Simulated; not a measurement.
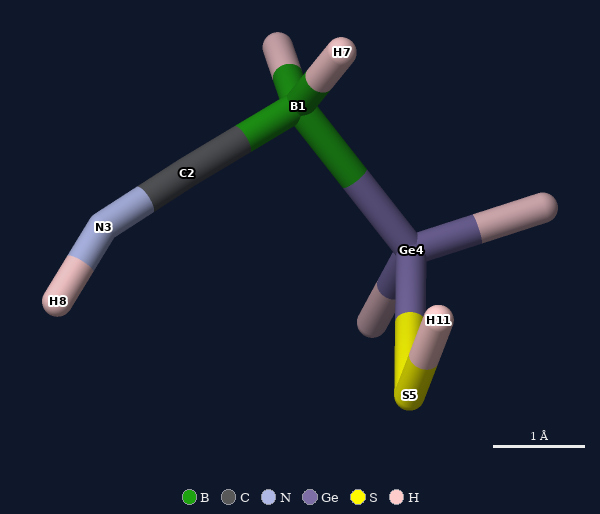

Fig. 1: The input geometry (stick view, seen at a tilt; atoms are numbered from 1 in the order of the input). Sticks mark near contacts.

## CH6BGeNS: molecular dynamics (part 1 of 2)

CH6BGeNS, computed with RKS BLYP/6-31G*.

The geometry comes from this level: PBE0-D4/def2-TZVP. Figures and captions count atoms from 1; the log counts them from 0 in places.

**Input file**
```yaml
crystal:
  periodic: [false, false, false]
  atoms:
    - {symbol: B, position_ang: [-0.391880, -0.081694, 1.212095]}
    - {symbol: C, position_ang: [0.964429, 0.540983, 1.017843]}
    - {symbol: N, position_ang: [2.004062, 1.025607, 0.830205]}
    - {symbol: Ge, position_ang: [-0.691091, -0.962265, -0.661373]}
    - {symbol: S, position_ang: [-0.153424, 0.435221, -2.343514]}
    - {symbol: H, position_ang: [-0.359849, -0.944615, 2.051421]}
    - {symbol: H, position_ang: [-1.214181, 0.785573, 1.365427]}
    - {symbol: H, position_ang: [2.793528, 1.288596, 0.277862]}
    - {symbol: H, position_ang: [-2.156872, -1.405128, -0.845040]}
    - {symbol: H, position_ang: [0.225376, -2.166252, -0.963580]}
    - {symbol: H, position_ang: [-0.954699, 1.426975, -1.920747]}
basis:
  gaussian: {orbitals: "6-31G*"}
hamiltonian: {xc: {name: BLYP}}
md: {timestep: 0.5 fs, n_steps: 20, ensemble: nvt_nose_hoover, temperature: 1500, initial_velocities: maxwell_boltzmann, seed: 941}
```

Machine: 4 threads of Arm Neoverse V2, 23 GiB of memory available, shared host.

Command:
```bash
dft run in.yaml --threads 4 --pin off --events-out ev --progress --plain --max-ram 10444MiB
```

**Output**
```
Functional definition: BLYP
  name "BLYP"
  cite "Becke, Phys. Rev. A 38, 3098 (1988) doi:10.1103/PhysRevA.38.3098"
  cite "Lee, Yang & Parr, Phys. Rev. B 37, 785 (1988) doi:10.1103/PhysRevB.37.785"
  parameter beta = 0.0042
  parameter a = 0.04918
  parameter b = 0.132
  parameter c = 0.2533
  parameter d = 0.349
  exchange = b88_x(beta = beta)
  correlation = lyp_c(a = a, b = b, c = c, d = d)
1325 factors; their error is unknown
mean field evaluation 1: about -70639.9541 eV, gradient 5.1e1 eV
mean field evaluation 2: about -70636.0120 eV, gradient 6.8e1 eV
mean field evaluation 4: about -70646.0647 eV, gradient 4.1e0 eV
mean field evaluation 8: about -70646.1085 eV, gradient 1.5e-1 eV
mean field evaluation 16: about -70646.0582 eV, gradient 1.5e-4 eV
mean field -70646.05817926 eV, -2596.1947524697 hartree, gradient 4.9e-5 eV, S^2 0.000000; 0 other end points of the search recorded, 0 dependent functions left out
the calculation of the forces begins
reference -70646.05856189 eV, -2596.1947665311 hartree; 36, 36 occupied and 75, 75 virtual orbitals, 1325 factors
md step     0: t =     0.00 fs  T =  1500.0 K  F+E_penalty+E_count = -70646.05817926 eV  E_kin = 1.745010 eV  conserved = -70644.31316927 eV  (29 SCF iters)
these checks for a lower state are left out or cut short: starts, cluster_reference, orbital_swaps, neighbouring_geometries, increment
1325 factors; their error is unknown
mean field -70646.04699688 eV, -2596.1943415249 hartree, gradient 1.2e-5 eV, S^2 0.000000; 0 other end points of the search recorded, 0 dependent functions left out
[... from here on the field's lines of each further geometry are left out, up to the last ...]
md step     1: t =     0.50 fs  T =  1490.7 K  F+E_penalty+E_count = -70646.04699688 eV  E_kin = 1.734204 eV  conserved = -70644.31279291 eV  (31 SCF iters)
md step     2: t =     1.00 fs  T =  1447.0 K  F+E_penalty+E_count = -70645.99515637 eV  E_kin = 1.683408 eV  conserved = -70644.31174895 eV  (31 SCF iters)
md step     3: t =     1.50 fs  T =  1381.7 K  F+E_penalty+E_count = -70645.91799337 eV  E_kin = 1.607417 eV  conserved = -70644.31058069 eV  (31 SCF iters)
md step     4: t =     2.00 fs  T =  1309.8 K  F+E_penalty+E_count = -70645.83337539 eV  E_kin = 1.523733 eV  conserved = -70644.30965731 eV  (30 SCF iters)
md step     5: t =     2.50 fs  T =  1243.5 K  F+E_penalty+E_count = -70645.75576936 eV  E_kin = 1.446644 eV  conserved = -70644.30915824 eV  (31 SCF iters)
md step     6: t =     3.00 fs  T =  1189.8 K  F+E_penalty+E_count = -70645.69323056 eV  E_kin = 1.384182 eV  conserved = -70644.30911203 eV  (31 SCF iters)
md step     7: t =     3.50 fs  T =  1149.6 K  F+E_penalty+E_count = -70645.64676209 eV  E_kin = 1.337418 eV  conserved = -70644.30945025 eV  (31 SCF iters)
md step     8: t =     4.00 fs  T =  1118.7 K  F+E_penalty+E_count = -70645.61127444 eV  E_kin = 1.301387 eV  conserved = -70644.31004983 eV  (32 SCF iters)
md step     9: t =     4.50 fs  T =  1089.1 K  F+E_penalty+E_count = -70645.57751273 eV  E_kin = 1.266997 eV  conserved = -70644.31074997 eV  (32 SCF iters)
md step    10: t =     5.00 fs  T =  1051.9 K  F+E_penalty+E_count = -70645.53470132 eV  E_kin = 1.223689 eV  conserved = -70644.31133319 eV  (32 SCF iters)
md step    11: t =     5.50 fs  T =   999.7 K  F+E_penalty+E_count = -70645.47411294 eV  E_kin = 1.163024 eV  conserved = -70644.31151038 eV  (32 SCF iters)
md step    12: t =     6.00 fs  T =   931.0 K  F+E_penalty+E_count = -70645.39355428 eV  E_kin = 1.083070 eV  conserved = -70644.31101953 eV  (32 SCF iters)
md step    13: t =     6.50 fs  T =   852.6 K  F+E_penalty+E_count = -70645.30106256 eV  E_kin = 0.991823 eV  conserved = -70644.30989923 eV  (32 SCF iters)
md step    14: t =     7.00 fs  T =   778.7 K  F+E_penalty+E_count = -70645.21383307 eV  E_kin = 0.905906 eV  conserved = -70644.30872118 eV  (32 SCF iters)
md step    15: t =     7.50 fs  T =   723.9 K  F+E_penalty+E_count = -70645.14950832 eV  E_kin = 0.842136 eV  conserved = -70644.30831151 eV  (32 SCF iters)
md step    16: t =     8.00 fs  T =   693.2 K  F+E_penalty+E_count = -70645.11426575 eV  E_kin = 0.806383 eV  conserved = -70644.30898014 eV  (32 SCF iters)
md step    17: t =     8.50 fs  T =   678.7 K  F+E_penalty+E_count = -70645.09842816 eV  E_kin = 0.789533 eV  conserved = -70644.31016661 eV  (32 SCF iters)
md step    18: t =     9.00 fs  T =   666.0 K  F+E_penalty+E_count = -70645.08434838 eV  E_kin = 0.774789 eV  conserved = -70644.31102328 eV  (30 SCF iters)
md step    19: t =     9.50 fs  T =   644.1 K  F+E_penalty+E_count = -70645.05871757 eV  E_kin = 0.749250 eV  conserved = -70644.31114027 eV  (32 SCF iters)
the calculation of the forces begins
reference -70645.01937574 eV, -2596.1565771443 hartree; 36, 36 occupied and 75, 75 virtual orbitals, 1325 factors
1325 factors; their error is unknown
mean field evaluation 192: about -70645.0189 eV, gradient 2.1e-1 eV
mean field -70645.01900380 eV, -2596.1565634761 hartree, gradient 1.9e-5 eV, S^2 0.000000; 1 other end points of the search recorded, 0 dependent functions left out
the calculation of the forces begins
reference -70645.01937574 eV, -2596.1565771443 hartree; 36, 36 occupied and 75, 75 virtual orbitals, 1325 factors
md step    20: t =    10.00 fs  T =   610.5 K  F+E_penalty+E_count = -70645.01900380 eV  E_kin = 0.710234 eV  conserved = -70644.31066379 eV  (30 SCF iters)
```

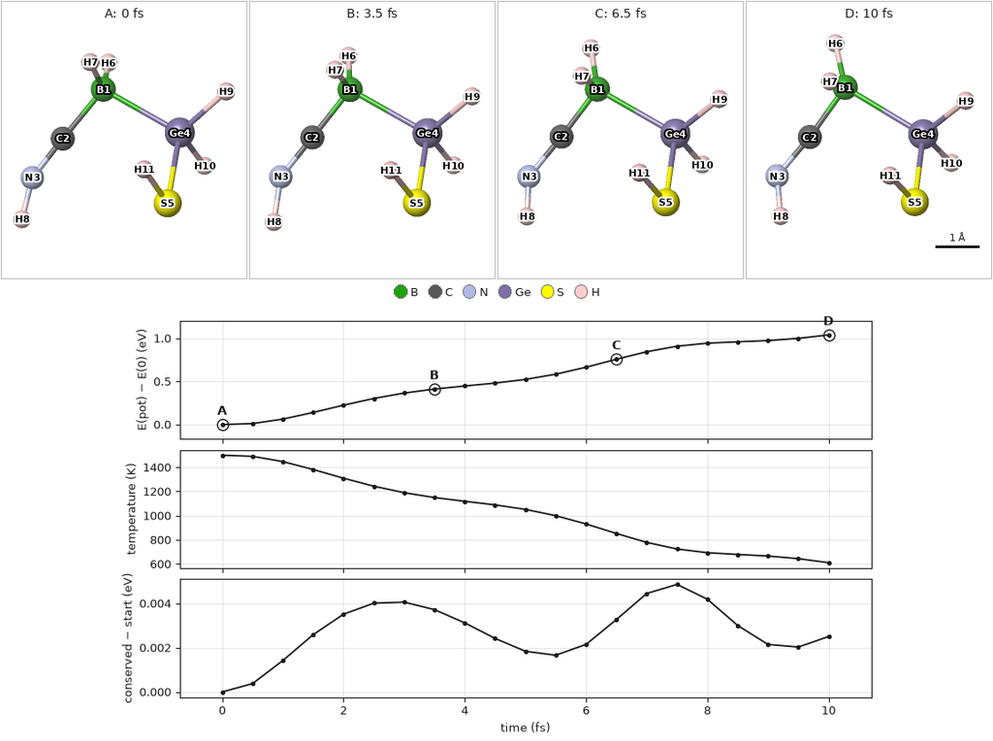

Fig. 2: Frames of the molecular dynamics (ball-and-stick, seen at a tilt) above the curves, on which the letters mark them. The trajectory kept here has 21 frames over 10 fs. The temperature starts at 1500 K, ranges from 611 to 1500 K and averages 785 K over the second half. The potential energy ends 1.039 eV above its first value. The conserved quantity stays within 0.0049 eV. After an unweighted best fit of the last frame on the first, the root-mean-square displacement is 0.30 Å, and H8 has moved furthest (0.52 Å).

```
Total energy: -70645.01937574 eV, -2596.1565771443 hartree
Atom 0 at    -0.338988    -0.131067     1.332274 Å, force    -2.277756     0.066357     0.605067 eV/Å
Atom 1 at     0.921768     0.467649     1.031713 Å, force     1.379613    -0.418906     0.864231 eV/Å
Atom 2 at     1.972742     1.007745     0.868036 Å, force     1.324675     1.148310    -1.666511 eV/Å
Atom 3 at    -0.658330    -0.934436    -0.678998 Å, force    -1.681687    -0.824856     1.274625 eV/Å
Atom 4 at    -0.203544     0.391909    -2.348257 Å, force     2.304428     0.025313    -2.026672 eV/Å
Atom 5 at    -0.608017    -0.558503     2.497218 Å, force     0.266521    -0.049391    -1.418957 eV/Å
Atom 6 at    -0.887079     0.946938     1.088465 Å, force    -0.697076    -0.079176     0.374339 eV/Å
Atom 7 at     2.374085     1.347631    -0.032424 Å, force     0.037821    -0.249639     0.798675 eV/Å
Atom 8 at    -2.208142    -0.954804    -1.159787 Å, force     0.489241    -0.649876     0.866651 eV/Å
Atom 9 at     0.170192    -2.232581    -0.934083 Å, force    -0.145893    -0.015930    -0.279974 eV/Å
Atom 10 at    -0.897899     1.460319    -2.053049 Å, force    -0.999888     1.047794     0.608525 eV/Å
Dipole moment:     0.270743     0.240858     0.068765 e Å
```

**Trajectory as extended XYZ (Å, eV, eV/Å), 21 frames, from step=0 to step=20**
```
11
Properties=species:S:1:pos:R:3:forces:R:3 step=0 time_fs=0.0 energy=-70646.05818 temperature=1500.0
B    -0.3919   -0.0817    1.2121   -0.0627   0.0601   0.2746
C     0.9644    0.5410    1.0178   -2.0522  -0.9839   0.3928
N     2.0041    1.0256    0.8302    2.0552   1.0470  -0.0451
Ge   -0.6911   -0.9623   -0.6614   -0.0937  -0.2368   0.2717
S    -0.1534    0.4352   -2.3435    0.4499   0.0323  -0.7470
H    -0.3598   -0.9446    2.0514   -0.0589  -0.1117   0.1174
H    -1.2142    0.7856    1.3654   -0.1470   0.0686   0.0572
H     2.7935    1.2886    0.2779    0.3913   0.1106  -0.3211
H    -2.1569   -1.4051   -0.8450   -0.3303  -0.1306  -0.0489
H     0.2254   -2.1663   -0.9636    0.1650  -0.2593  -0.0797
H    -0.9547    1.4270   -1.9207   -0.3165   0.4036   0.1282
11
Properties=species:S:1:pos:R:3:forces:R:3 step=1 time_fs=0.5 energy=-70646.04700 temperature=1490.7
B    -0.3845   -0.0853    1.2180   -0.4056   0.3918   0.0303
C     0.9597    0.5370    1.0186   -1.8230  -0.9659   0.3557
N     1.9995    1.0231    0.8334    2.9751   1.4222  -0.6607
Ge   -0.6894   -0.9606   -0.6625   -0.0023  -0.2974   0.3480
S    -0.1561    0.4321   -2.3432    0.3049   0.3570  -0.6899
H    -0.3717   -0.9122    2.0698   -0.0563  -0.4066   0.3514
H    -1.1974    0.8039    1.3490   -0.0997  -0.0352   0.0460
H     2.7917    1.3006    0.2484   -0.4776  -0.2050   0.2919
H    -2.1554   -1.3743   -0.8671   -0.4014  -0.1866  -0.0229
H     0.2280   -2.1735   -0.9598    0.0883  -0.1809  -0.0812
H    -0.9597    1.4439   -1.9250   -0.1024   0.1066   0.0315
11
Properties=species:S:1:pos:R:3:forces:R:3 step=2 time_fs=1.0 energy=-70645.99516 temperature=1447.0
B    -0.3772   -0.0888    1.2239   -0.7592   0.6895  -0.2074
C     0.9546    0.5329    1.0195   -1.4707  -0.8888   0.2964
N     1.9954    1.0208    0.8365    3.5920   1.7020  -1.1679
Ge   -0.6877   -0.9590   -0.6635    0.0653  -0.3727   0.4204
S    -0.1588    0.4290   -2.3429    0.1747   0.6738  -0.6442
H    -0.3836   -0.8808    2.0890   -0.0641  -0.6675   0.5776
H    -1.1808    0.8221    1.3328   -0.0484  -0.1474   0.0385
H     2.7887    1.3122    0.2196   -1.1491  -0.4759   0.8165
H    -2.1549   -1.3440   -0.8893   -0.4480  -0.2342   0.0072
H     0.2308   -2.1812   -0.9563    0.0093  -0.0977  -0.0816
H    -0.9649    1.4610   -1.9292    0.0982  -0.1812  -0.0555
11
Properties=species:S:1:pos:R:3:forces:R:3 step=3 time_fs=1.5 energy=-70645.91799 temperature=1381.7
B    -0.3700   -0.0921    1.2297   -1.1173   0.9207  -0.4084
C     0.9493    0.5285    1.0204   -0.9930  -0.7488   0.2170
N     1.9920    1.0188    0.8394    3.8884   1.8662  -1.5384
Ge   -0.6859   -0.9574   -0.6646    0.1031  -0.4587   0.4871
S    -0.1615    0.4260   -2.3426    0.0700   0.9673  -0.6148
H    -0.3957   -0.8509    2.1096   -0.0804  -0.8692   0.7656
H    -1.1644    0.8400    1.3166    0.0010  -0.2606   0.0361
H     2.7829    1.3226    0.1927   -1.6100  -0.6859   1.2223
H    -2.1554   -1.3142   -0.9114   -0.4669  -0.2736   0.0429
H     0.2337   -2.1891   -0.9529   -0.0692  -0.0131  -0.0817
H    -0.9699    1.4777   -1.9336    0.2744  -0.4443  -0.1278
11
Properties=species:S:1:pos:R:3:forces:R:3 step=4 time_fs=2.0 energy=-70645.83338 temperature=1309.8
B    -0.3632   -0.0953    1.2355   -1.4767   1.0598  -0.5417
C     0.9437    0.5241    1.0213   -0.4012  -0.5485   0.1217
N     1.9892    1.0171    0.8421    3.8921   1.9141  -1.7722
Ge   -0.6842   -0.9558   -0.6656    0.1079  -0.5512   0.5468
S    -0.1641    0.4230   -2.3424   -0.0039   1.2277  -0.6037
H    -0.4080   -0.8232    2.1320   -0.1005  -0.9919   0.8842
H    -1.1479    0.8573    1.3005    0.0436  -0.3685   0.0393
H     2.7733    1.3314    0.1688   -1.8801  -0.8320   1.5053
H    -2.1571   -1.2850   -0.9334   -0.4570  -0.3059   0.0853
H     0.2364   -2.1971   -0.9497   -0.1444   0.0696  -0.0818
H    -0.9742    1.4933   -1.9382    0.4202  -0.6730  -0.1830
11
Properties=species:S:1:pos:R:3:forces:R:3 step=5 time_fs=2.5 energy=-70645.75577 temperature=1243.5
B    -0.3566   -0.0982    1.2412   -1.8361   1.0941  -0.5831
C     0.9381    0.5195    1.0223    0.2821  -0.2968   0.0162
N     1.9871    1.0157    0.8444    3.6488   1.8553  -1.8800
Ge   -0.6825   -0.9543   -0.6667    0.0787  -0.6457   0.5989
S    -0.1668    0.4201   -2.3423   -0.0449   1.4495  -0.6113
H    -0.4205   -0.7978    2.1565   -0.1179  -1.0270   0.9090
H    -1.1314    0.8736    1.2845    0.0762  -0.4662   0.0481
H     2.7592    1.3382    0.1485   -1.9864  -0.9164   1.6707
H    -2.1599   -1.2566   -0.9552   -0.4193  -0.3325   0.1346
H     0.2387   -2.2049   -0.9468   -0.2143   0.1477  -0.0824
H    -0.9776    1.5074   -1.9433    0.5331  -0.8620  -0.2209
```

The run behind this (11 atoms in its input) took 28 s (wall time) on 4 threads of Arm Neoverse V2. The machine was shared with other jobs. The program was a development build.
